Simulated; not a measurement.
## BN (P6_3/mmc): given cell or relaxed cell?

Aim: gaps of BN (P6_3/mmc) at the database cell and after a full relaxation.

Program: an electronic-structure code. Level of theory: PBE, HSE06 and G0W0, plane waves, PAW. Results are calculated unless marked as measured.

**What was measured.**

- Gap 5.98 eV: direct gap suggested from cathodoluminescence and absorption; cathodoluminescence and optical absorption; bulk crystal (high-quality single crystal, earlier work) (quoted in “Near band gap photoluminescence properties of hexagonal boron nitride”, 2008, arxiv:0804.2760).

### 1. Set-up

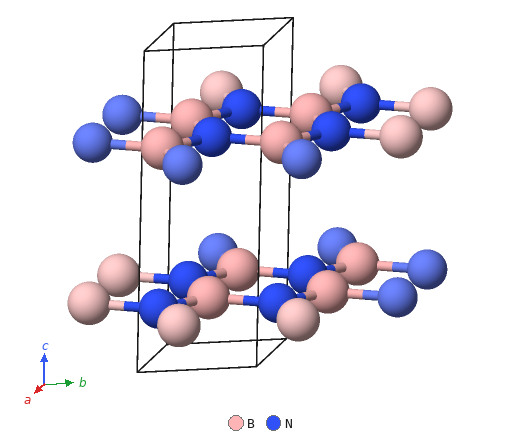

Start, viewed slightly off an axis; boron pink, nitrogen blue. 2×2×1 cells are drawn. Some periodic images of atoms are drawn too.

The cell and positions come from the Crystallography Open Database and are kept as given unless a step says otherwise. The default PAW set here is soft_2. Its files were made with PBE.

### 2. PBE bands at the given cell

The cheap functional maps the bands first; the places of the edges decide which points the dearer methods must see.

This step: DFT, PBE, plane waves, PAW.

Contents of input.yaml:

```yaml
crystal:
  lattice:
    - [2.50399, 0.0, 0.0]
    - [-1.251995, 2.1685189508, 0.0]
    - [0.0, 0.0, 6.6612]
  atoms:
    - { symbol: B, position: [0.3333333333, 0.6666666667, 0.25] }
    - { symbol: B, position: [0.6666666667, 0.3333333333, 0.75] }
    - { symbol: "N", position: [0.3333333333, 0.6666666667, 0.75] }
    - { symbol: "N", position: [0.6666666667, 0.3333333333, 0.25] }
kpoints:
  mp_grid: { grid: [12, 12, 4] }
  band_path:
    path:
      - [[0.0, 0.0, 0.0], [0.5, 0.0, 0.0], [0.33333333, 0.33333333, 0.0], [0.0, 0.0, 0.0], [0.0, 0.0, 0.5], [0.5, 0.0, 0.5], [0.33333333, 0.33333333, 0.5], [0.0, 0.0, 0.5]]
      - [[0.5, 0.0, 0.5], [0.5, 0.0, 0.0]]
      - [[0.33333333, 0.33333333, 0.5], [0.33333333, 0.33333333, 0.0]]
    npoints: 10
hamiltonian:
  xc: pbe
scf:
  occupations: { method: fermi_dirac, width: 0.02 }
  n_extra_bands: 5
output:
  eigenvalues: true
  write_density: true
  write_potential: true
  elf: true
  volumetric_format: npy
```

Run with:

```
$ dft run input.yaml --threads 2 --pin off --max-ram 92160MiB --backend cuda --events-out ev --progress --plain --runs-dir out --devices 1 --max-vram 13GiB  # rebuilt from the run's record
```

Numbers of over 12 decimals in the logs are rounded to 6 here.

Output:

```text
scf.n_extra_bands = 5 over 8 filled bands (N_el = 16.0): the run solves 13 bands
GPUs: using 1 of 1 available (devices: 1).
Engine: dft, x86_64-unknown-linux-gnu
Pseudopotentials: kind: paw
Pseudopotential: B, paw, valence charge 3, recommended cutoff 420 eV (normal), B.paw
Pseudopotential: N, paw, valence charge 5, recommended cutoff 420 eV (normal), N.paw
Functional definition: PBE
  parameter kappa = 0.804
  parameter beta = 0.066725
  exchange = pbe_x(kappa = kappa, mu = beta*pi^2/3)
  correlation = pbe_c(beta = beta)
device memory: the entry about to start is reckoned to put 1.2 GiB on a device that reports 61.2 GiB free (of which the cap on the GPU budget leaves the run 13.0 GiB)
GPU FFT provider: cuFFT
GPU libraries: cuBLAS 13.8.2, cuFFT 12.4.0, cuSOLVER 12.3.4
Crystal: 4 atoms, lattice volume = 36.170 Å³
Basis set: ecut = 420 eV, 713 PW (Γ)
Bands: 13, of which v1, the nominal top of the filled ones, is band 8 counted from 1 (7 counted from 0)
Symmetry: 24 space group operations
Space group: P63/mmc (ITA 194), of the structure as read, at distance tolerance 3.3e-5 Å
k-points: 57 of 576
Non-local potential: B, projectors of the file, l = 0: 2, l = 1: 2, l = 2: 1
Non-local potential: N, projectors of the file, l = 0: 2, l = 1: 2, l = 2: 1
PAW form: soft (Blöchl's): semilocal exchange-correlation on the pseudo side does not see the compensation charge
PAW one-centre angular grid: B, 110 points (default); XC on 64 Gauss nodes
PAW one-centre angular grid: N, 110 points (default); XC on 64 Gauss nodes
Initial density: superposition of atomic densities (neutral atoms: chi_scale 0, normalization atom), corrected by the library's trained network
Initial wavefunctions: pseudopotential atomic-orbital guess
GPU buffer pool allocated for 14580 grid points (all kernels)
GPU transforms: local potential and band sums: pruned to the plane-wave sphere, on 18×18×45
Functional: x = pbe(κ = 0.804, μ = 0.219515), c = pbe(β = 0.066725)
SCF iter   1: F=—  HF=-1084.807933 eV  |F-HF|=—  |Δ(HF+E_count)|=         —  Δρ=1.50e-3  dr2=2.21e-4  ethr=1.77e-3  ⟨swp⟩=6.1  Hψ=4489  notcnv=0
preconditioner: auto → none  [insulator: Δε(μ)=4.282 eV  Ē_g=16.584 eV  σ=0.020 eV  W_gap=1.00  n_scr=4 (ndim 8)  ℏωp=24.7 eV  f_vac=0.023  D(μ)=0.00/eV (n_scr^D=0)  ε∞_Penn≈3.2]
SCF iter   2: F=—  HF=-1084.808982 eV  |F-HF|=—  |Δ(HF+E_count)|=   1.05e-3  Δρ=7.57e-4  dr2=4.38e-5  ethr=1.38e-6  ⟨swp⟩=2.1  Hψ=1823  notcnv=0  defer=38
SCF iter   3: F=—  HF=-1084.809294 eV  |F-HF|=—  |Δ(HF+E_count)|=   3.12e-4  Δρ=3.54e-4  dr2=9.04e-6  ethr=2.73e-7  ⟨swp⟩=2.0  Hψ=1067  notcnv=0  defer=38
iter 4 did not close the SCF: its close was put off for the readings that it lacked (scf_convergence_deferred on its scf_iter line)
SCF iter   4: F=-1084.809376 eV  HF=-1084.809376 eV  |F-HF|=2.19e-7  |Δ(HF+E_count)|=   8.19e-5  Δρ=2.00e-5  dr2=4.86e-8  ethr=5.65e-8  ⟨swp⟩=2.1  Hψ=1138  notcnv=0  defer=38
iter 5 did not close the SCF: its close was put off for the readings that it lacked (scf_convergence_deferred on its scf_iter line)
SCF iter   5: F=-1084.809376 eV  HF=-1084.809376 eV  |F-HF|=1.46e-8  |Δ(HF+E_count)|=   2.30e-7  Δρ=5.15e-6  dr2=4.41e-9  ethr=3.03e-10  ⟨swp⟩=2.0  Hψ=1136  notcnv=0  defer=38
SCF iter   6: F=-1084.809376 eV  HF=-1084.809376 eV  |F-HF|=2.82e-10  |Δ(HF+E_count)|=   1.67e-8  Δρ=7.34e-7  dr2=8.78e-11  ethr=2.75e-11  ⟨swp⟩=4.2  Hψ=2896  notcnv=0
SCF 1 converged in 6 iterations: F = -1084.809376 eV  dr2 = 8.78e-11
[...]
device memory: the entry about to start is reckoned to put 0.8 GiB on a device that reports 61.8 GiB free (of which the cap on the GPU budget leaves the run 13.0 GiB)
NSCF: frozen V_eff on 93 k-points, pencils in batches of 32, up to order 60
SCF converged after 6 iterations
Free energy (F): -1084.809376 eV
Harris-Foulkes:  -1084.809376 eV  (|F-HF|=2.82e-10)
Internal energy: -1084.809376 eV  (E = F + TS)
E sigma→0 (E₀):  -1084.809376 eV
Fermi energy:    6.870256 eV
--- Per-component energies (eV) ---
  E_band       = -38.483117
  E_kinetic    = 366.916570
  E_local      = -696.310916  (includes V_loc(G=0)·N_el)
  E_nonlocal   = 115.663041
  E_hartree    = 224.896436
  E_xc         = -184.452470
  E_vxc        = -228.847037  (∫ρ·V_xc dr)
  E_paw        = -413.647018  (= ΣΔE_a)
  E_vpaw       = -45.697947  (= ΣTr[D̂ρ^β])
  E_aug_tail   = 0.000204  (compensation charges beyond the density's cutoff)
  E_ewald      = -497.875223
  E_smearing   = -0.000000  (= −TS)
  E_closure    = 0.000000  (closes the sum)
  Σ components = -1084.809376   (vs F -1084.809376, Δ=0.00e0)
--- Band table (eV; the first three rows and the last of 57) ---
  k-point 0: bands = [... 4 lower, 3.3832, 3.3832, 3.4180, 3.4180, 9.9559, 14.9919, 16.2894, 16.2894, ... 1 higher]
  k-point 1: bands = [... 4 lower, 3.3886, 3.3886, 3.4135, 3.4135, 10.6485, 14.0937, 16.3068, 16.3068, ... 1 higher]
  k-point 2: bands = [... 4 lower, 3.4008, 3.4008, 3.4008, 3.4008, 12.3018, 12.3018, 16.3486, 16.3486, ... 1 higher]
  k-point 56: bands = [... 4 lower, -2.4373, -2.4373, 4.7118, 4.7118, 9.3589, 9.3589, 16.7361, 16.7361, ... 1 higher]
```

The job ended after 1.8 s (1 × NVIDIA H100 80GB HBM3 (shared by 6 runs) with 2 threads of AMD EPYC 7R13 (Zen 3), shared host; peak memory 0.89 GiB).

This step gave:

* filled bands: 8
* gap: 4.248 eV
* valence top at: k = (0.300, 0.300, 0.000)
* conduction bottom at: M
* least direct gap: 4.647 eV

The gap is indirect, with the least direct gap 0.40 eV higher.

### 3. The relaxed cell

Cell and ions were relaxed with PBE-D3(BJ); that run is not shown. It left this cell:

The structure is hexagonal, space group P6_3/mmc (No. 194). The conventional cell has a = 2.506 Å, b = 2.506 Å, c = 6.618 Å, α = 90.00°, β = 90.00°, γ = 120.00°. B has 3 N at 1.45 Å nearest. N has 3 B at 1.45 Å nearest. Farther neighbours and most contacts between anions are not listed.

### 4. PBE at the relaxed cell

The cell differs from the one that the last finished run ended in (c 6.661 → 6.618 Å; other edges change by under 0.2 %).

input.yaml, as its differences from that of step 2:

```diff
@@ -2,5 +2,5 @@
   lattice:
-    - [2.50399, 0.0, 0.0]
-    - [-1.251995, 2.1685189508, 0.0]
-    - [0.0, 0.0, 6.6612]
+    - [2.5064595797, 0.0, 0.0]
+    - [-1.2532297898, 2.1706576696, 0.0]
+    - [0.0, 0.0, 6.6182442816]
   atoms:
```

Output:

```text
[...]
GPUs: using 1 of 1 available (devices: 1).
[...]
GPU FFT provider: cuFFT
GPU libraries: cuBLAS 13.8.2, cuFFT 12.4.0, cuSOLVER 12.3.4
Crystal: 4 atoms, lattice volume = 36.008 Å³
Basis set: ecut = 420 eV, 713 PW (Γ)
Bands: 13, of which v1, the nominal top of the filled ones, is band 8 counted from 1 (7 counted from 0)
Symmetry: 24 space group operations
[...]
k-points: 57 of 576
[...]
--- Band table (eV; the first three rows and the last of 57) ---
  k-point 0: bands = [... 4 lower, 3.4300, 3.4300, 3.4674, 3.4674, 10.0464, 15.1072, 16.3119, 16.3119, ... 1 higher]
  k-point 1: bands = [... 4 lower, 3.4357, 3.4357, 3.4627, 3.4627, 10.7515, 14.2171, 16.3304, 16.3304, ... 1 higher]
  k-point 2: bands = [... 4 lower, 3.4489, 3.4489, 3.4489, 3.4489, 12.4238, 12.4238, 16.3745, 16.3745, ... 1 higher]
  k-point 56: bands = [... 4 lower, -2.3835, -2.3835, 4.7622, 4.7622, 9.3998, 9.3998, 16.7738, 16.7738, ... 1 higher]
[key lines of the parts left out:]
SCF converged after 6 iterations
Free energy (F): -1084.806378 eV
Fermi energy:    6.916294 eV
```

Elapsed: 3.1 s, on 1 × NVIDIA H100 80GB HBM3 (shared by 6 runs) with 2 threads; peak memory 0.89 GiB.

Numbers from this step:

```
gap                  : 4.228 eV
valence top at       : k = (0.300, 0.300, 0.000)
conduction bottom at : M
least direct gap     : 4.638 eV
```

The gap is indirect, with the least direct gap 0.41 eV higher.

### 5. HSE06 at the relaxed cell

The screened hybrid is the usual rung above semilocal functionals: a quarter of exact exchange, cut off beyond a few ångström.

This step: DFT, HSE06, plane waves, PAW.

Contents of input.yaml:

```yaml
crystal:
  lattice:
    - [2.5064595797, 0.0, 0.0]
    - [-1.2532297898, 2.1706576696, 0.0]
    - [0.0, 0.0, 6.6182442816]
  atoms:
    - { symbol: B, position: [0.3333333333, 0.6666666667, 0.25] }
    - { symbol: B, position: [0.6666666667, 0.3333333333, 0.75] }
    - { symbol: "N", position: [0.3333333333, 0.6666666667, 0.75] }
    - { symbol: "N", position: [0.6666666667, 0.3333333333, 0.25] }
kpoints:
  mp_grid: { grid: [6, 6, 2] }
  band_path:
    path:
      - [0.0, 0.0, 0.0]
      - [0.5, 0.0, 0.0]
      - [0.33333333, 0.33333333, 0.0]
      - [0.0, 0.0, 0.5]
      - [0.5, 0.0, 0.5]
      - [0.33333333, 0.33333333, 0.5]
      - [0.299999997, 0.299999997, 0.0]
    npoints: 1
hamiltonian:
  xc: hse06
scf:
  occupations: { method: fixed }
  n_extra_bands: 5
output:
  eigenvalues: true
```

Output:

```text
[...]
GPUs: using 1 of 1 available (devices: 1).
[...]
davidson cushion auto → on  (no smearing: the cushion is to keep the highest requested band from converging to the state above it; pin scf.eigensolver.cushion to override)
[...]
GPU FFT provider: cuFFT
GPU libraries: cuBLAS 13.8.2, cuFFT 12.4.0, cuSOLVER 12.3.4
Crystal: 4 atoms, lattice volume = 36.008 Å³
Basis set: ecut = 420 eV, 713 PW (Γ)
[...]
Fermi energy:    3.949113 eV
[...]
--- Band table (eV; the first three rows and the last of 14) ---
  k-point 0: bands = [... 4 lower, 2.3685, 2.3685, 2.4105, 2.4105, 10.4094, 16.0290, 17.2414, 17.2414, ... 1 higher]
  k-point 1: bands = [... 4 lower, 2.3896, 2.3896, 2.3896, 2.3896, 12.9783, 12.9783, 17.3125, 17.3125, ... 1 higher]
  k-point 2: bands = [... 4 lower, 0.2311, 0.2800, 1.4105, 1.4665, 11.3353, 15.5378, 16.5879, 17.0656, ... 1 higher]
  k-point 13: bands = [... 4 lower, -3.9981, -3.9981, 3.9491, 3.9491, 9.9955, 9.9955, 17.2466, 17.2466, ... 1 higher]
[key lines of the parts left out:]
Free energy (F): -1085.033216 eV
```

It took 8.5 s on 1 × NVIDIA H100 80GB HBM3 (shared by 6 runs) with 2 threads; peak memory 1.1 GiB.

Numbers from this step:

```
gap                  : 5.535 eV
valence top at       : k = (0.300, 0.300, 0.000)
conduction bottom at : M
least direct gap     : 6.046 eV
```

The gap stands +1.31 eV against PBE.

### 6. G0W0 at the relaxed cell

Now the one-shot GW correction: screening in the RPA, then the self-energy of the levels asked for.

This step: G0W0 on PBE, plane waves, PAW.

Contents of input.yaml:

```yaml
crystal:
  lattice:
    - [2.5064595797, 0.0, 0.0]
    - [-1.2532297898, 2.1706576696, 0.0]
    - [0.0, 0.0, 6.6182442816]
  atoms:
    - { symbol: B, position: [0.3333333333, 0.6666666667, 0.25] }
    - { symbol: B, position: [0.6666666667, 0.3333333333, 0.75] }
    - { symbol: "N", position: [0.3333333333, 0.6666666667, 0.75] }
    - { symbol: "N", position: [0.6666666667, 0.3333333333, 0.25] }
kpoints:
  mp_grid: { grid: [9, 9, 2] }
hamiltonian:
  xc: pbe
scf:
  occupations: { method: fixed }
gw:
  n_empty_bands: 107
  ecut_chi: 120
  qp_bands: [v2, c2]
  qp_kpoints: band_edges
  screening: { model: contour_deformation }
```

Output:

```text
GPUs: using 1 of 1 available (devices: 1).
[...]
GPU FFT provider: cuFFT
GPU libraries: cuBLAS 13.8.2, cuFFT 12.4.0, cuSOLVER 12.3.4
Crystal: 4 atoms, lattice volume = 36.008 Å³
Basis set: ecut = 420 eV, 713 PW (Γ)
Bands: 12, of which v1, the nominal top of the filled ones, is band 8 counted from 1 (7 counted from 0)
Symmetry: 24 space group operations
[...]
k-points: 24 of 162
[...]
1    10     12.4245    -6.4595    -4.4305   -11.5325  0.8131    13.0719    13.0669  root
[...]
23     7      4.7628   -20.6094     2.6373   -17.1941  0.7843     3.9782     3.9847  root
    23     8      4.7628   -20.6094     2.6373   -17.1941  0.7843     3.9782     3.9847  root
    23     9      9.4001    -6.1721    -4.5568   -11.5470  0.8099    10.2251    10.2181  root
    23    10      9.4001    -6.1721    -4.5568   -11.5470  0.8099    10.2251    10.2181  root
[key lines of the parts left out:]
SCF converged after 6 iterations
Free energy (F): -1084.805571 eV
Fermi energy:    4.762801 eV
```

Elapsed: 13 s, on 1 × NVIDIA H100 80GB HBM3 (shared by 6 runs) with 2 threads; peak memory 1.1 GiB; 16 s of CPU time.

This step gave:

- bands summed: 115
- RPA ε∞ on this mesh (eigenvalues): 2.551, 4.578, 4.578
- plane waves in the screening matrix: 107
- G0W0 gap on the mesh: 5.886 eV
- k of the valence top: 0.3333, 0.3333, -0.5
- k of the conduction bottom: 0.1111, 0.4444, 0
- starting gap on the mesh: 4.391 eV
- least direct G0W0 gap on the computed points: 6.209 eV

The gap on the mesh goes from 4.39 eV to 5.89 eV, a correction of +1.49 eV. Between the two edge states, bare exchange in place of the xc potential would open the gap by 8.50 eV, and correlation takes back 7.01 eV. The start differs from the 4.23 eV found before because this mesh misses an edge.

### 7. G0W0 at the given cell

input.yaml, as its differences from that of step 6:

```diff
@@ -2,5 +2,5 @@
   lattice:
-    - [2.5064595797, 0.0, 0.0]
-    - [-1.2532297898, 2.1706576696, 0.0]
-    - [0.0, 0.0, 6.6182442816]
+    - [2.50399, 0.0, 0.0]
+    - [-1.251995, 2.1685189508, 0.0]
+    - [0.0, 0.0, 6.6612]
   atoms:
```

Output:

```text
GPUs: using 1 of 1 available (devices: 1).
[...]
GPU FFT provider: cuFFT
GPU libraries: cuBLAS 13.8.2, cuFFT 12.4.0, cuSOLVER 12.3.4
Crystal: 4 atoms, lattice volume = 36.170 Å³
Basis set: ecut = 420 eV, 713 PW (Γ)
Bands: 12, of which v1, the nominal top of the filled ones, is band 8 counted from 1 (7 counted from 0)
Symmetry: 24 space group operations
[...]
k-points: 24 of 162
[...]
1    10     12.3026    -6.3522    -4.3957   -11.3770  0.8144    12.9364    12.9317  root
[...]
23     7      4.7125   -20.6116     2.6317   -17.1974  0.7845     3.9234     3.9300  root
    23     8      4.7125   -20.6116     2.6317   -17.1974  0.7845     3.9234     3.9300  root
    23     9      9.3592    -6.1726    -4.5499   -11.5476  0.8101    10.1914    10.1843  root
    23    10      9.3592    -6.1726    -4.5499   -11.5476  0.8101    10.1914    10.1843  root
[key lines of the parts left out:]
SCF converged after 6 iterations
Free energy (F): -1084.808775 eV
Fermi energy:    4.712468 eV
```

Run time: 13 s. Hardware: 1 × NVIDIA H100 80GB HBM3 (shared by 6 runs) with 2 threads; peak memory 1.1 GiB; 20 s of CPU time.

Numbers from this step:

```
bands summed                                 : 115
RPA ε∞ on this mesh (eigenvalues)            : 2.521, 4.553, 4.553
plane waves in the screening matrix          : 107
G0W0 gap on the mesh                         : 5.909 eV
k of the valence top                         : 0.3333, 0.3333, -0.5
k of the conduction bottom                   : 0.1111, 0.4444, 0
starting gap on the mesh                     : 4.404 eV
least direct G0W0 gap on the computed points : 6.250 eV
```

The gap on the mesh goes from 4.40 eV to 5.91 eV, a correction of +1.50 eV. Between the two edge states, bare exchange in place of the xc potential would open the gap by 8.50 eV, and correlation takes back 6.99 eV. The start differs from the 4.25 eV found before because this mesh misses an edge.

### 8. Together

G0W0 rows are gaps on the mesh, lowered by the amount that the mesh misses the start's edges, a rough step that assumes the same correction there.

```
   level  given cell (eV)  relaxed cell (eV)  change (eV)
     PBE             4.25               4.23        −0.02
   HSE06                -               5.53            -
G0W0@PBE             5.75               5.72        −0.03
```

### 9. What came out

```json
{
 "volume change": "−0.4 %",
 "PBE, given cell": "4.25 eV",
 "PBE, relaxed cell": "4.23 eV",
 "HSE06, relaxed cell": "5.53 eV",
 "G0W0@PBE, relaxed cell": "5.72 eV",
 "G0W0@PBE, given cell": "5.75 eV",
 "known limits": "not at the basis limit; coarse k mesh"
}
```

Relaxation changes the volume by −0.4 % and the gap by −0.02 eV (PBE) and −0.03 eV (G0W0@PBE). Bands and cutoff are finite, so the gap is not at the basis limit. The miss can reach some tenths of an eV and take either sign; the mesh is an error of its own. The 9×9×2 mesh is coarse for this cell (its supercell is 13 Å along the shortest edge). The RPA ε∞ on it, from the PBE start, is 2.52 and 4.55; such meshes misread the long-range screening, most where the gap is narrow.

[Paths, hosts, dates, memory and timing lines, banners, echoed tables and standing remarks are left out of the program output.]

[Logs are printed without paths, hosts, clocks, repeated set-up lines and the standing remarks that a program may print on its own settings, such as how far it seeks lower states.]

[Runs of the session that timed out or met a known fault of the program may be left out.]

[Cells called generated may have been cut or substituted from an entry of the Crystallography Open Database or the Materials Project.]

[Hosts, paths, dates, database ids (printed as entryN), source tags and the programs' standing remarks are cut or masked in the printed files.]
